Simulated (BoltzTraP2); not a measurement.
# BaS: the thermopower peaks and the band gap

BaS in the cubic space group Fm3̄m, a = 6.429 Å. Bands from the unnamed code with PBE, interpolated and summed by BoltzTraP2 with a constant relaxation time.

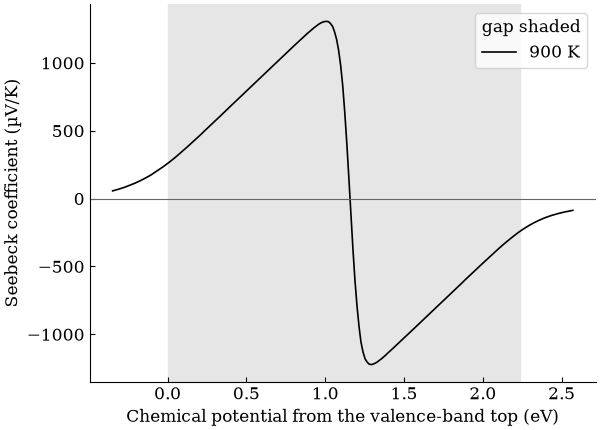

At 900 K S reaches 1306 µV/K on the hole side of the gap and −1223 µV/K on the electron side. It passes through zero at 1.16 eV, where the parts of holes and electrons cancel, close to the middle of the gap. The rule of Goldsmid and Sharp, E_g ≈ 2e|S|T at the largest |S|, gives 2.35 eV; the gap of these bands is 2.23 eV. PBE tends to make gaps too small, and the peaks with them.

Unless a measurement is named, the values are calculated.

Measured cost of this study's runs, whether or not they are used above (PBE, BaS, 2 atoms), all on 2 threads of Intel Xeon Platinum 8259CL at 2.50GHz (Skylake/Cascade Lake), shared host:

| program | run | k-mesh | cutoff | dense mesh | wall time |
| --- | --- | --- | --- | --- | --- |
| unnamed code | cell relaxation | 8×8×8 | 420 eV | – | 2.2 s |
| unnamed code | SCF, dense-mesh levels and bands, from a saved state | 8×8×8 | 420 eV | 18×18×18 | 4.4 s |
| BoltzTraP2 | BoltzTraP2 interpolation and integration | – | – | 18×18×18 | 7.3 s |
